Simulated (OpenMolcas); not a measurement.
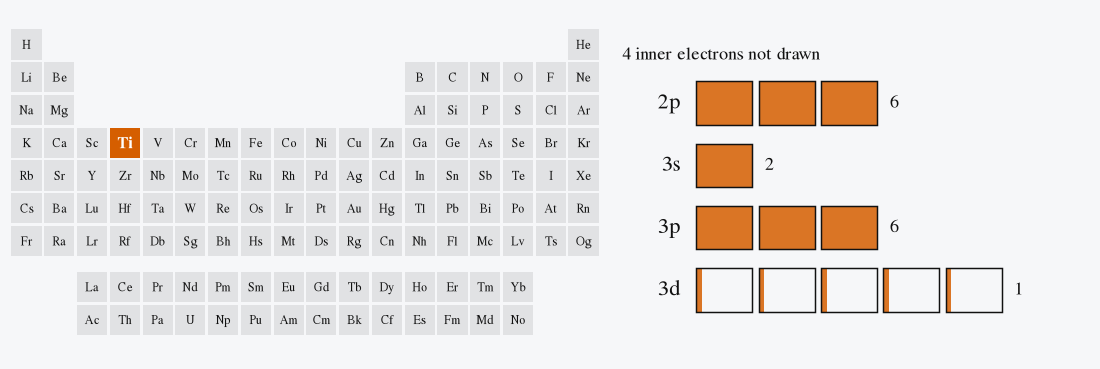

*Left, the place of titanium in the periodic table; right, the outer shells of the leading configuration of the lowest level: a box for each of the 2l + 1 orbitals, shaded by the share of the shell that is filled, with the electron count at the right.*

**Multiconfigurational calculation for Ti³⁺**

- system: Ti³⁺, among 6 point charges of −1.5 e at 2.06 Å, octahedron (Oh), whose field is part of the energies.
- method: state-averaged SS-CASPT2, IPEA shift 0.25, imaginary shift 0.1 hartree, closed shells 3s 3p correlated, active space 1 electron in the shell 3d, basis ANO-RCC-VDZP, DKH2 scalar Hamiltonian, spin-orbit coupling by RASSI with atomic mean-field integrals (OpenMolcas)

### The input
```
&GATEWAY
Coord
1

Ti 0.0 0.0 0.0
Basis=ANO-RCC-VDZP
Group=XYZ
NoMove
AngMom=0.0 0.0 0.0
AMFI
XField
3 Angstrom 0
2.060000 0.000000 0.000000 -1.500000
0.000000 2.060000 0.000000 -1.500000
0.000000 0.000000 2.060000 -1.500000
&SEWARD
&RASSCF
FileOrb=start.orb
Symmetry=1
Spin=2
nActEl=1 0 0
Inactive=3 6
Ras2=5 0
CIRoot=5 5 1
SDav=5
CIMx=300
Iter=120 100
PrWF=0.3
OrbListing=Nothing
MaxOrb=0
>>> COPY $Project.JobIph JOB001
&RASSI
NrOfJobIphs=1 5
1 2 3 4 5
IphNames
JOB001
EJob
SpinOrbit
DIPRint=1.0
SOCoupling=1000.0
Subsets=2
Property=9
'ANGMOM' 1 'ANGMOM' 2 'ANGMOM' 3 'MLTPL  1' 1 'MLTPL  1' 2 'MLTPL  1' 3
'AMFI' 1 'AMFI' 2 'AMFI' 3
SOProperty=3
'ANGMOM' 1 'ANGMOM' 2 'ANGMOM' 3
>>> COPY JOB001 $Project.JobIph
&CASPT2
Multistate=5 1 2 3 4 5
NoMult
Frozen=2 3
IPEA=0.25
Imaginary=0.1
MaxIter=60
WThr=0.0 0.3 0.05
PrWF=0.5
NoMix
```

The file start.orb holds starting orbitals from an earlier step. A driver script formed the levels outside the program, from RASSI's spin-orbit matrix and the CASPT2 energies (for multi-state variants, the effective Hamiltonian), averaged over the components of each term or state. The log and the time are those of the CASPT2 step.

Hardware: 1 thread of Arm Neoverse V1, 24 GiB of memory available, shared host.

Run as:
```bash
OMP_NUM_THREADS=1 MOLCAS_MEM=1689 MOLCAS_PROJECT=a pymolcas a.inp > a.log  # once for each step of the input, in one work folder
```

### Output (extracts)
```
--- CASPT2 ---
Orbital specifications:
      -----------------------

      Symmetry species                           1   2
                                                ag  au
      Frozen orbitals                            2   3
      Inactive orbitals                          1   3
      Active orbitals                            5   0
      Secondary orbitals                         7  13
      Deleted orbitals                           0   0
      Number of basis functions                 15  19
Type of calculation                        SS-CASPT2
      Fock operator                              state-specific
      IPEA shift                                 0.25
      Real shift                                 0.00
      Imaginary shift                            0.10
      The input orbitals will be transformed to quasi-canonical
Reference energy:        -858.0267335432
      E2 (Non-variational):      -0.2089302324
      Shift correction:          -0.0000862950
      E2 (Variational):          -0.2090165275
      Total energy:            -858.2357500707
      Residual norm:              0.0000008951
      Reference weight:           0.96069
      Contributions to the CASPT2 correlation energy
      Active & Virtual Only:          0.0000000000
      One Inactive Excited:          -0.0399545408
      Two Inactive Excited:          -0.1689756917
Reference energy:        -858.0267335432
      E2 (Non-variational):      -0.2089299434
      Shift correction:          -0.0000862946
      E2 (Variational):          -0.2090162380
      Total energy:            -858.2357497812
      Residual norm:              0.0000008847
      Reference weight:           0.96069
      Contributions to the CASPT2 correlation energy
      Active & Virtual Only:          0.0000000000
      One Inactive Excited:          -0.0399545300
      Two Inactive Excited:          -0.1689754134
::    CASPT2 Root  1     Total energy:   -858.23575007
::    CASPT2 Root  2     Total energy:   -858.23574978
::    CASPT2 Root  3     Total energy:   -858.23574978
::    CASPT2 Root  4     Total energy:   -858.21236086
::    CASPT2 Root  5     Total energy:   -858.21244036
```

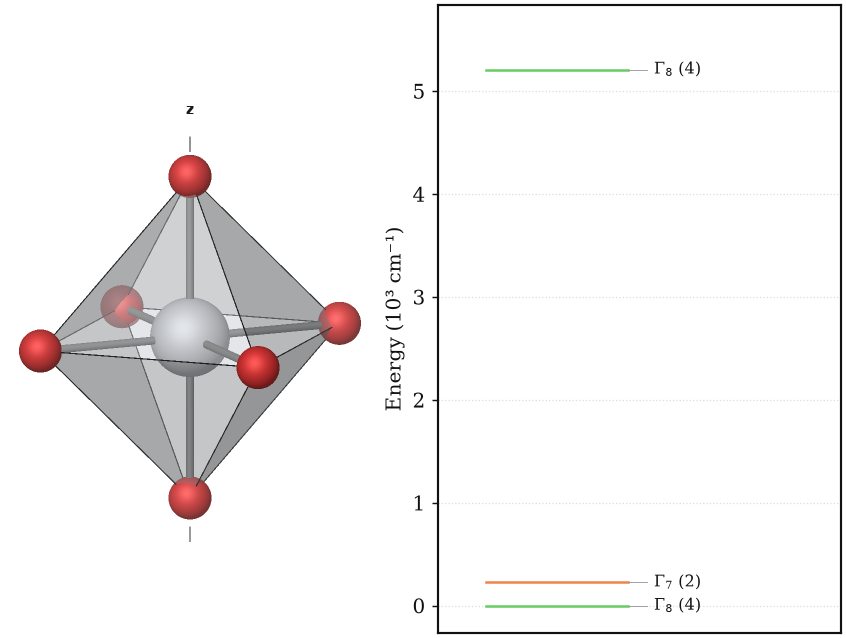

*Ti³⁺ (3d) among 6 point charges of −1.5 e at 2.06 Å, arranged as: octahedron (Oh), with its levels. Labels give the representation in O, Td, D4 or D3 as the site allows (double group for half-integer spin) where it could be assigned and, in brackets, the degeneracy; spin-free states, where drawn, share the zero of the spin-orbit levels.*

The ground level is Γ₈, 4-fold degenerate, 100 % from states of spin multiplicity 2. The next level lies at 227 cm⁻¹ (Γ₇).

### Summary

| quantity | value |
| --- | --- |
| outcome | converged |
| energy of the lowest spin-free term | −858.23575 hartree |
| energy of the lowest spin-orbit level | −858.23611 hartree |
| CASPT2 correlation energy | −0.2090 hartree |
| largest spread among components of a term | 17.4 cm⁻¹ |
| lowest reference weight | 0.961 |
| wall time | 0.57 s |

### Remarks

Limits: point charges lack covalency, field too small at true ligand charges.
